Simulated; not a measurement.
# MgO: two normal modes frozen in, part 2 of 3

A grid of calculations on MgO (Fm-3m, No. 225; 2 atoms in the cell), to see where the energy is lowest and how it rises around there.

DFT PBE, scalar-relativistic, plane waves, PAW. The steps go on from the part before.

### Step 4. Reference run

The COD cell was measured well above room temperature, so it is larger than a cold one.

The input, input.yaml:

```yaml
crystal:
  lattice:
    - [0.0, 2.1272186771, 2.1272186771]
    - [2.1272186771, 0.0, 2.1272186771]
    - [2.1272186771, 2.1272186771, 0.0]
  atoms:
    - { symbol: Mg, position: [0.0, 0.0, 0.0] }
    - { symbol: O, position: [0.5, 0.5, 0.5] }
basis:
  ecutwfc: 520.0
kpoints:
  mp_grid: { grid: [10, 10, 10] }
hamiltonian:
  xc: pbe
  pseudopotentials: { kind: paw, paw: { folder: soft_1 } }
scf:
  occupations: { method: gaussian, width: 0.05 }
output:
  forces: true
  stress: true
  eigenvalues: true
  write_density: true
  write_potential: true
  elf: true
  volumetric_format: npy
```

The run is started by

```sh
dft run input.yaml --threads 1 --pin off --max-ram 2048MiB --backend cpu --events-out ev --progress --plain --runs-dir out
```

Output (excerpt; [...] marks lines left out):

```text
Warning: RAYON_NUM_THREADS=1 ignored (pool sized by the plan → 1); use --threads N
[...]
Pseudopotentials: kind: paw
Pseudopotential: Mg, paw, valence charge 10, recommended cutoff 420 eV (normal), <dir>
Pseudopotential: O, paw, valence charge 6, recommended cutoff 420 eV (normal), <dir>
Functional definition: PBE
[...]
Crystal: 2 atoms, lattice volume = 19.252 Å³
[...]
  atom   1  Mg    -0.00000000    -0.00000000    -0.00000000
  atom   2  O      0.00000000     0.00000000     0.00000000
[...]
--- Stress (GPa, compression-positive) ---
        0.018033       0.000000       0.000000
       -0.000000       0.018033       0.000000
        0.000000      -0.000000       0.018033
  P = ⅓ Tr σ = 0.0180 GPa (0.180 kbar)
--- Band table (eV; the first three rows and the last of 47) ---
  k-point 0: bands = ["-64.7051", "-31.4305", "-31.4305", "-31.4305", "-9.4072", "7.6910", "7.6910", "7.6910", "12.1511", "23.3353", "23.3353", "23.3353"]
[...]
```

Run time: 0.57 s. Hardware: 1 thread of AMD EPYC 9R45 (Zen 5), shared host; peak memory 0.33 GiB.

The maps below are laid out on this run's own conventional cell (a, b, c = 4.254, 4.254, 4.254 Å).

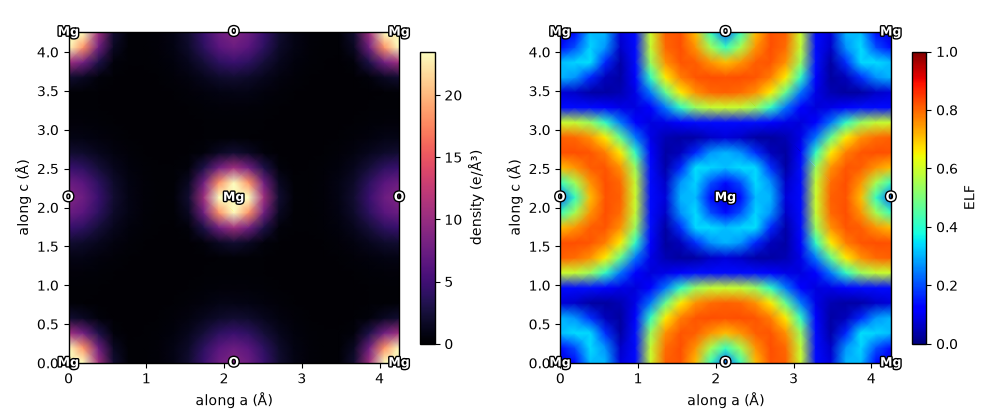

Density (left) and ELF (right) in a lattice plane of the grid's cell (edges 4.25 and 4.25 Å, at 0.000 of the third edge), which holds Mg and O. Only atoms in the plane are labelled; the density scale stops at 23.51 e/Å³. Both are smooth fields of the valence electrons: close to the nuclei they are not physical.

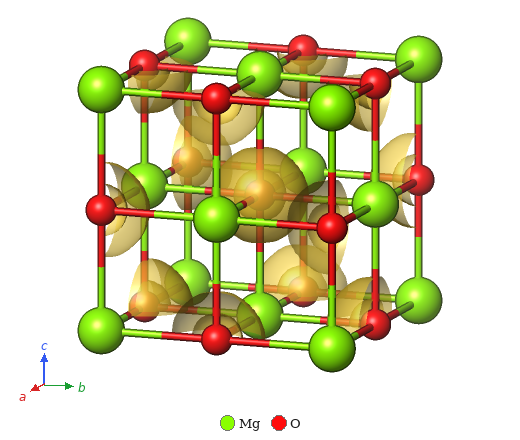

Surface of ELF = 0.77, drawn in one cell.

Outside the cores ELF peaks at 0.83 in the shell around O, 0.6 Å from O.

### Step 5. Normal modes

Changes to input.yaml since step 4:

```diff
@@ -18,8 +18,8 @@
 output:
-  forces: true
-  stress: true
   eigenvalues: true
-  write_density: true
-  write_potential: true
-  elf: true
-  volumetric_format: npy
+phonons:
+  method: fd
+  supercell: [1, 1, 1]
+  amplitude: 0.02
+  eigenvectors: true
+  dielectric: false
```

The run is started by

```sh
dft run input.yaml --threads 1 --pin off --max-ram 2048MiB --backend cpu --events-out ev --progress --plain --runs-dir out
```

Output (excerpt; [...] marks lines left out):

```text
Warning: RAYON_NUM_THREADS=1 ignored (pool sized by the plan → 1); use --threads N
[...]
Pseudopotentials: kind: paw
Pseudopotential: Mg, paw, valence charge 10, recommended cutoff 420 eV (normal), <dir>
Pseudopotential: O, paw, valence charge 6, recommended cutoff 420 eV (normal), <dir>
Functional definition: PBE
[...]
Crystal: 2 atoms, lattice volume = 19.252 Å³
[...]
  ASR residual: 1.114e-4 → 0.000e0 eV/Å²; symmetrization residual: 5.928e-5 eV/Å²
  largest component of a force at the reference: 1.3e-29 eV/Å
  ASR residual per site (eV/Å²): 1.02e-4 1.11e-4
  Γ frequencies (cm⁻¹): 0.00 0.00 0.00 365.40 365.40 365.40
  density of states and harmonic sums: on the 25×25×25 q-mesh, interpolated from the force constants of a 1×1×1 supercell (no non-analytic term)
  largest difference from the sums on the solved wave vectors: F 3.82e-1 eV, S 6.40e-4 and C_V 2.58e-4 eV/K
[...]
```

Wall time 2.5 s (1 thread of AMD EPYC 9R45 (Zen 5), shared host); peak memory 0.38 GiB.

Wavenumbers in cm⁻¹, from the file of eigenvectors (i: imaginary; no LO–TO term): 1: 0, 2: 0, 3: 0, 4: 365, 5: 365, 6: 365. Three modes near zero are the rigid translations.

### Step 6. The grid

The energy is mapped over two normal modes frozen in (zone-centre modes of the cell shown).

- amplitude of mode 4 (365 cm⁻¹), largest displacement: 11 values from −0.215 to 0.215 Å
- amplitude of mode 5 (365 cm⁻¹), largest displacement: 11 values from −0.215 to 0.215 Å

Nothing else is relaxed (the cell and all other modes fixed). Energies count from the relaxed high-symmetry cell. Points are written as (first, second).

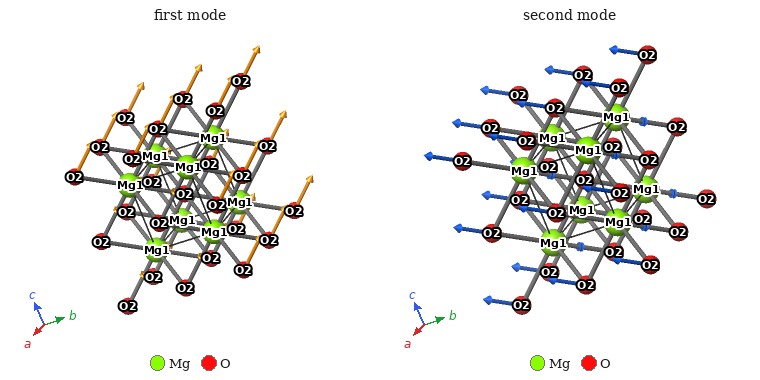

The reference structure; its two panels give the patterns of the first and the second mode as arrows.

Displacement patterns for an amplitude of 1 (Å):

```csv
atom,x1,y1,z1,x2,y2,z2
Mg1,-0.658,0.000,0.000,0.000,-0.658,0.000
O2,1.000,0.000,0.000,0.000,1.000,0.000
```

Of the runs on the grid, 8 are shown in the steps below; the others differ only in the two coordinates.

### Step 7. Point (−0.129 Å, −0.129 Å)

The input, input.yaml:

```yaml
crystal:
  lattice:
    - [0.0, 2.1272186771, 2.1272186771]
    - [2.1272186771, 0.0, 2.1272186771]
    - [2.1272186771, 2.1272186771, 0.0]
  atoms:
    - { symbol: Mg, position: [0.0, 0.0, 0.0399185526] }
    - { symbol: O, position: [0.5, 0.5, 0.4393574335] }
basis:
  ecutwfc: 520.0
kpoints:
  mp_grid: { grid: [10, 10, 10] }
hamiltonian:
  xc: pbe
  pseudopotentials: { kind: paw, paw: { folder: soft_1 } }
scf:
  occupations: { method: gaussian, width: 0.05 }
output:
  forces: true
  stress: true
  eigenvalues: true
```

The run is started by

```sh
dft run input.yaml --threads 1 --pin off --max-ram 2048MiB --backend cpu --events-out ev --progress --plain --runs-dir out
```

Output (excerpt; [...] marks lines left out):

```text
Warning: RAYON_NUM_THREADS=1 ignored (pool sized by the plan → 1); use --threads N
[...]
Pseudopotentials: kind: paw
Pseudopotential: Mg, paw, valence charge 10, recommended cutoff 420 eV (normal), <dir>
Pseudopotential: O, paw, valence charge 6, recommended cutoff 420 eV (normal), <dir>
Functional definition: PBE
[...]
Crystal: 2 atoms, lattice volume = 19.252 Å³
[...]
  atom   1  Mg    -1.14909164    -1.14909164     0.00000000
  atom   2  O      1.14908618     1.14908618     0.00000000
[...]
--- Stress (GPa, compression-positive) ---
       12.749882      -2.926850      -0.000000
       -2.926850      12.749882       0.000000
        0.000000       0.000000      -1.628286
  P = ⅓ Tr σ = 7.9572 GPa (79.572 kbar)
--- Band table (eV; the first three rows and the last of 171) ---
  k-point 0: bands = ["-64.6109", "-31.3504", "-31.3384", "-31.3219", "-9.4481", "7.4874", "7.6195", "7.6260", "12.0535", "23.3097", "23.6873", "23.8330"]
[...]
```

It took 1.6 s on 1 thread of AMD EPYC 9R45 (Zen 5), shared host; peak memory 0.39 GiB.

Energy on the map's scale: 0.231 eV.

### Step 8. Grid point (−0.215 Å, −0.129 Å)

Changes to input.yaml since step 7:

```diff
@@ -6,4 +6,4 @@
   atoms:
-    - { symbol: Mg, position: [0.0, 0.0, 0.0399185526] }
-    - { symbol: O, position: [0.5, 0.5, 0.4393574335] }
+    - { symbol: Mg, position: [-0.0133061842, 0.0133061842, 0.0532247368] }
+    - { symbol: O, position: [0.5202141888, 0.4797858112, 0.4191432447] }
 basis:
```

The run is started by

```sh
dft run input.yaml --threads 1 --pin off --max-ram 2048MiB --backend cpu --events-out ev --progress --plain --runs-dir out
```

Output (excerpt; [...] marks lines left out):

```text
Warning: RAYON_NUM_THREADS=1 ignored (pool sized by the plan → 1); use --threads N
[...]
Pseudopotentials: kind: paw
Pseudopotential: Mg, paw, valence charge 10, recommended cutoff 420 eV (normal), <dir>
Pseudopotential: O, paw, valence charge 6, recommended cutoff 420 eV (normal), <dir>
Functional definition: PBE
[...]
Crystal: 2 atoms, lattice volume = 19.252 Å³
[...]
  atom   1  Mg    -3.04186017    -0.71204539     0.00000000
  atom   2  O      3.04185266     0.71204405     0.00000000
[...]
--- Stress (GPa, compression-positive) ---
       40.654389      -6.316016       0.000000
       -6.316001      10.215378       0.000000
        0.000000       0.000000      -2.857715
  P = ⅓ Tr σ = 16.0040 GPa (160.040 kbar)
--- Band table (eV; the first three rows and the last of 282) ---
  k-point 0: bands = ["-64.5354", "-31.2849", "-31.2623", "-31.2419", "-9.4796", "7.3434", "7.5575", "7.5631", "11.9655", "23.3394", "24.0009", "24.1967"]
[...]
```

Wall time 2.7 s (1 thread of AMD EPYC 9R45 (Zen 5), shared host); peak memory 0.43 GiB.

On the map this point reads 0.513 eV.

### Step 9. Grid point (−0.215 Å, −0.215 Å)

Changes to input.yaml since step 8:

```diff
@@ -6,4 +6,4 @@
   atoms:
-    - { symbol: Mg, position: [-0.0133061842, 0.0133061842, 0.0532247368] }
-    - { symbol: O, position: [0.5202141888, 0.4797858112, 0.4191432447] }
+    - { symbol: Mg, position: [0.0, 0.0, 0.066530921] }
+    - { symbol: O, position: [0.5, 0.5, 0.3989290559] }
 basis:
```

The run is started by

```sh
dft run input.yaml --threads 1 --pin off --max-ram 2048MiB --backend cpu --events-out ev --progress --plain --runs-dir out
```

Output (excerpt; [...] marks lines left out):

```text
[...]
SCF converged after 6 iterations
Free energy (F): -2493.436296 eV
[...]
E sigma→0 (E₀):  -2493.436296 eV
Fermi energy:    9.721264 eV
[...]
--- Forces (eV/Å), atoms counted from 1 ---
  atom   1  Mg    -2.22954937    -2.22954937     0.00000000
  atom   2  O      2.22954125     2.22954125     0.00000000
[...]
--- Stress (GPa, compression-positive) ---
       35.310155     -12.081250       0.000000
      -12.081250      35.310155       0.000000
        0.000000       0.000000      -3.848400
  P = ⅓ Tr σ = 22.2573 GPa (222.573 kbar)
--- Band table (eV; the first three rows and the last of 171) ---
  k-point 0: bands = ["-64.4644", "-31.2240", "-31.1933", "-31.1613", "-9.5130", "7.1998", "7.5195", "7.5215", "11.8792", "23.2618", "24.3441", "24.6146"]
[...]
```

It took 1.6 s on 1 thread of AMD EPYC 9R45 (Zen 5), shared host; peak memory 0.4 GiB.

On the map this point reads 0.707 eV.

### Step 10. Grid point (−0.129 Å, −0.086 Å)

Changes to input.yaml since step 9:

```diff
@@ -6,4 +6,4 @@
   atoms:
-    - { symbol: Mg, position: [0.0, 0.0, 0.066530921] }
-    - { symbol: O, position: [0.5, 0.5, 0.3989290559] }
+    - { symbol: Mg, position: [-0.0066530921, 0.0066530921, 0.0332654605] }
+    - { symbol: O, position: [0.5101070944, 0.4898929056, 0.449464528] }
 basis:
```

The run is started by

```sh
dft run input.yaml --threads 1 --pin off --max-ram 2048MiB --backend cpu --events-out ev --progress --plain --runs-dir out
```

Output (excerpt; [...] marks lines left out):

```text
[...]
SCF converged after 6 iterations
Free energy (F): -2493.973971 eV
[...]
E sigma→0 (E₀):  -2493.973971 eV
Fermi energy:    9.861398 eV
[...]
--- Forces (eV/Å), atoms counted from 1 ---
  atom   1  Mg    -1.27377753    -0.63702288     0.00000000
  atom   2  O      1.27377384     0.63702020     0.00000000
[...]
--- Stress (GPa, compression-positive) ---
       13.665837      -1.800371       0.000000
       -1.800365       5.014236       0.000000
        0.000000       0.000000      -1.205512
  P = ⅓ Tr σ = 5.8249 GPa (58.249 kbar)
--- Band table (eV; the first three rows and the last of 282) ---
  k-point 0: bands = ["-64.6361", "-31.3713", "-31.3630", "-31.3517", "-9.4370", "7.5428", "7.6372", "7.6423", "12.0805", "23.3302", "23.5869", "23.6868"]
[...]
```

It took 2.6 s on 1 thread of AMD EPYC 9R45 (Zen 5), shared host; peak memory 0.43 GiB.

Energy on the map's scale: 0.169 eV.

### Step 11. The run at (−0.215 Å, −0.172 Å)

Changes to input.yaml since step 10:

```diff
@@ -6,4 +6,4 @@
   atoms:
-    - { symbol: Mg, position: [-0.0066530921, 0.0066530921, 0.0332654605] }
-    - { symbol: O, position: [0.5101070944, 0.4898929056, 0.449464528] }
+    - { symbol: Mg, position: [-0.0066530921, 0.0066530921, 0.0598778289] }
+    - { symbol: O, position: [0.5101070944, 0.4898929056, 0.4090361503] }
 basis:
@@ -21 +21,5 @@
   eigenvalues: true
+  write_density: true
+  write_potential: true
+  elf: true
+  volumetric_format: npy
```

The run is started by

```sh
dft run input.yaml --threads 1 --pin off --max-ram 2048MiB --backend cpu --events-out ev --progress --plain --runs-dir out
```

Output:

```text
Warning: RAYON_NUM_THREADS=1 ignored (pool sized by the plan → 1); use --threads N
Engine: dft, x86_64-unknown-linux-gnu
Pseudopotentials: kind: paw
Pseudopotential: Mg, paw, valence charge 10, recommended cutoff 420 eV (normal), <dir>
Pseudopotential: O, paw, valence charge 6, recommended cutoff 420 eV (normal), <dir>
Functional definition: PBE
  parameter kappa = 0.804
  parameter beta = 0.06672455060314922
  exchange = pbe_x(kappa = kappa, mu = beta*pi^2/3)
  correlation = pbe_c(beta = beta)
Crystal: 2 atoms, lattice volume = 19.252 Å³
Basis set: ecut = 520 eV, 531 PW (Γ), exchange–correlation on 48×48×48 points (8 copies of the dense FFT grid, shifted against one another)
Bands: 12, of which v1, the nominal top of the filled ones, is band 8 counted from 1 (7 counted from 0)
Symmetry: 2 space group operations
Space group: Cm (ITA 8), of the structure as read, at distance tolerance 2.7e-5 Å
k-points: 282 of 1000 (time reversal used)
Non-local potential: Mg, projectors of the file, l = 0: 3, l = 1: 2, l = 2: 1
Non-local potential: O, projectors of the file, l = 0: 2, l = 1: 2, l = 2: 1
PAW form: soft (Blöchl's): semilocal exchange-correlation on the pseudo side does not see the compensation charge
PAW one-centre angular grid: Mg, 110 points (default); XC on 64 Gauss nodes
PAW one-centre angular grid: O, 110 points (default); XC on 64 Gauss nodes
Initial density: superposition of atomic densities (chi_scale 0.1, normalization cell, long waves kept (reshape's long-wave potential 0.00 eV rms))
Initial wavefunctions: pseudopotential atomic-orbital guess
Functional: x = pbe(κ = 0.804, μ = 0.2195149727645171), c = pbe(β = 0.06672455060314922)
SCF iter   1: F=—  HF=-2493.628680 eV  |F-HF|=—  |Δ(HF+E_count)|=         —  Δρ=7.60e-2  dr2=7.54e-1  ethr=3.10e-3  ⟨swp⟩=6.0  Hψ=21250  notcnv=0
preconditioner: auto → none  [insulator: Δε(μ)=4.272 eV  Ē_g=18.203 eV  σ=0.050 eV  W_gap=1.00  n_scr=8 (ndim 8)  ℏωp=23.9 eV  f_vac=0.000  D(μ)=0.00/eV (n_scr^D=0)  ε∞_Penn≈2.7]
SCF iter   2: F=—  HF=-2493.516829 eV  |F-HF|=—  |Δ(HF+E_count)|=   1.12e-1  Δρ=3.01e-2  dr2=1.29e-1  ethr=3.10e-3  ⟨swp⟩=2.9  Hψ=8751  notcnv=0
SCF iter   3: F=—  HF=-2493.556944 eV  |F-HF|=—  |Δ(HF+E_count)|=   4.01e-2  Δρ=5.58e-3  dr2=4.73e-3  ethr=8.04e-4  ⟨swp⟩=3.0  Hψ=6482  notcnv=0
SCF iter   4: F=—  HF=-2493.559922 eV  |F-HF|=—  |Δ(HF+E_count)|=   2.98e-3  Δρ=4.95e-4  dr2=3.32e-5  ethr=2.95e-5  ⟨swp⟩=2.0  Hψ=5609  notcnv=0
SCF iter   5: F=—  HF=-2493.559919 eV  |F-HF|=—  |Δ(HF+E_count)|=   3.04e-6  Δρ=7.33e-5  dr2=5.99e-7  ethr=2.08e-7  ⟨swp⟩=2.5  Hψ=5549  notcnv=0
SCF iter   6: F=-2493.559918 eV  HF=-2493.559918 eV  |F-HF|=2.83e-9  |Δ(HF+E_count)|=   9.84e-8  Δρ=9.51e-6  dr2=9.31e-9  ethr=6.25e-10  ⟨swp⟩=10.6  Hψ=23905  notcnv=0
SCF 1 converged in 6 iterations: F = -2493.559918 eV  dr2 = 9.31e-9
  Residual-converged pass: ⟨swp⟩=1.0  Hψ=4517  notcnv=0  max |occ|·‖R‖ = 7.0e-9 eV (tolerance 1.0e-8 eV)  dr2=9.31e-9  dr2_onsite=2.84e-9  max |Δocc| = 0.0e0
SCF converged after 6 iterations
Free energy (F): -2493.559918 eV
Harris-Foulkes:  -2493.559918 eV  (|F-HF|=2.83e-9)
Internal energy: -2493.559918 eV  (E = F + TS)
E sigma→0 (E₀):  -2493.559918 eV
Fermi energy:    9.748527 eV
--- Per-component energies (eV) ---
  E_band       = -298.953876
  E_kinetic    = 244.550675
  E_local      = -1751.344030  (includes V_loc(G=0)·N_el)
  E_nonlocal   = 247.353444
  E_hartree    = 587.306369
  E_xc         = -100.858106
  E_vxc        = -129.216932  (∫ρ·V_xc dr)
  E_paw        = -463.046970  (= ΣΔE_a)
  E_vpaw       = -84.912537  (= ΣTr[D̂ρ^β])
  E_aug_tail   = 0.000202  (compensation charges beyond the density's cutoff)
  E_ewald      = -1257.521503
  E_smearing   = -0.000000  (= −TS)
  E_closure    = 0.000000  (closes the sum)
  Σ components = -2493.559918   (vs F -2493.559918, Δ=0.00e0)
--- Forces (eV/Å), atoms counted from 1 ---
  atom   1  Mg    -2.69397641    -1.30334253     0.00000000
  atom   2  O      2.69396905     1.30334045     0.00000000
  max |Σ_I F_I| component: 7.35e-6 eV/Å
--- Stress (GPa, compression-positive) ---
       38.151462      -8.908258       0.000000
       -8.908206      20.712379       0.000000
        0.000000       0.000000      -3.308754
  P = ⅓ Tr σ = 18.5184 GPa (185.184 kbar)
--- Band table (eV; the first three rows and the last of 282) ---
  k-point 0: bands = ["-64.5035", "-31.2581", "-31.2317", "-31.2041", "-9.4950", "7.2745", "7.5430", "7.5458", "11.9281", "23.2891", "24.1530", "24.3973"]
  k-point 1: bands = ["-64.5027", "-31.2637", "-31.2343", "-31.2049", "-9.3956", "6.8904", "7.2258", "7.5183", "12.5650", "22.5836", "23.4865", "24.4211"]
  k-point 2: bands = ["-64.5008", "-31.2807", "-31.2390", "-31.2071", "-9.1242", "5.6484", "7.0885", "7.3894", "13.8083", "20.7806", "23.8239", "24.5942"]
  k-point 281: bands = ["-64.4931", "-31.2992", "-31.2871", "-31.2313", "-8.0764", "3.7428", "6.1126", "6.3452", "16.3962", "17.5419", "20.5228", "25.6659"]
```

Run time: 3.8 s. Hardware: 1 thread of AMD EPYC 9R45 (Zen 5), shared host; peak memory 0.44 GiB.

Axes a, b and c in the maps are those of this run's conventional cell (a, b, c = 4.254, 4.254, 3.008 Å).

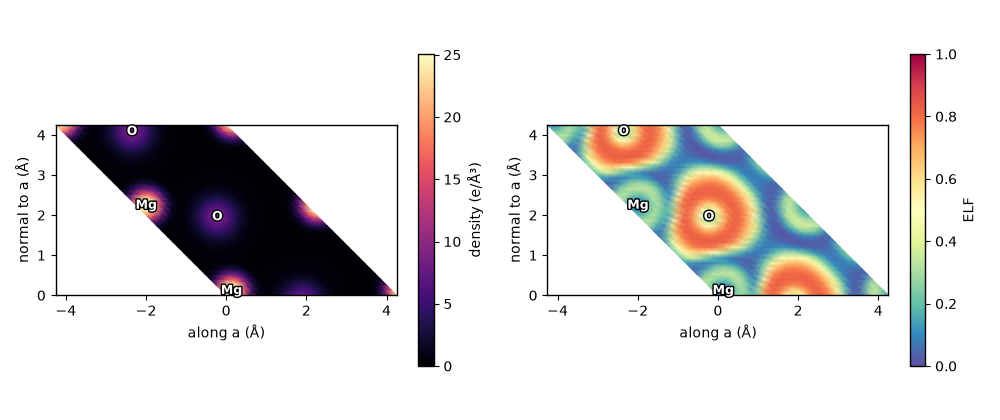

Density (left) and ELF (right) in a lattice plane of the grid's cell (edges 4.25 and 3.01 Å, at 0.000 of the third edge), which holds Mg and O. Only atoms in the plane are labelled; the density scale stops at 25.06 e/Å³. Both are smooth fields of the valence electrons: close to the nuclei they are not physical.

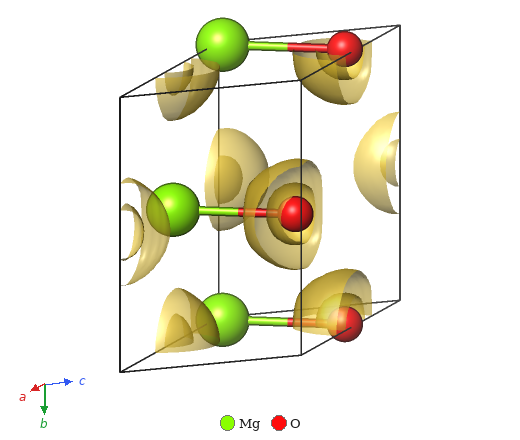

Surface of ELF = 0.77, drawn in one cell.

The highest ELF values outside the cores: 0.83 in the shell around O, 0.6 Å from O.

On the map this point reads 0.583 eV.

### Step 12. The run at (−0.172 Å, −0.086 Å)

The input, input.yaml:

```yaml
crystal:
  lattice:
    - [0.0, 2.1272186771, 2.1272186771]
    - [2.1272186771, 0.0, 2.1272186771]
    - [2.1272186771, 2.1272186771, 0.0]
  atoms:
    - { symbol: Mg, position: [-0.0133061842, 0.0133061842, 0.0399185526] }
    - { symbol: O, position: [0.5202141888, 0.4797858112, 0.4393574335] }
basis:
  ecutwfc: 520.0
kpoints:
  mp_grid: { grid: [10, 10, 10] }
hamiltonian:
  xc: pbe
  pseudopotentials: { kind: paw, paw: { folder: soft_1 } }
scf:
  occupations: { method: gaussian, width: 0.05 }
output:
  forces: true
  stress: true
  eigenvalues: true
```

The run is started by

```sh
dft run input.yaml --threads 1 --pin off --max-ram 2048MiB --backend cpu --events-out ev --progress --plain --runs-dir out
```

Output (excerpt; [...] marks lines left out):

```text
[...]
SCF converged after 6 iterations
Free energy (F): -2493.855925 eV
[...]
E sigma→0 (E₀):  -2493.855925 eV
Fermi energy:    9.827119 eV
[...]
--- Forces (eV/Å), atoms counted from 1 ---
  atom   1  Mg    -2.08960015    -0.51877710     0.00000000
  atom   2  O      2.08958666     0.51877222     0.00000000
[...]
--- Stress (GPa, compression-positive) ---
       25.683086      -2.749348       0.000000
       -2.749343       4.155855       0.000000
        0.000000       0.000000      -1.803342
  P = ⅓ Tr σ = 9.3452 GPa (93.452 kbar)
--- Band table (eV; the first three rows and the last of 282) ---
  k-point 0: bands = ["-64.6013", "-31.3400", "-31.3281", "-31.3151", "-9.4516", "7.4755", "7.6073", "7.6125", "12.0418", "23.3593", "23.7210", "23.8391"]
[...]
```

Wall time 2.6 s (1 thread of AMD EPYC 9R45 (Zen 5), shared host); peak memory 0.43 GiB.

Energy on the map's scale: 0.287 eV.

[end of part 2 of 3]
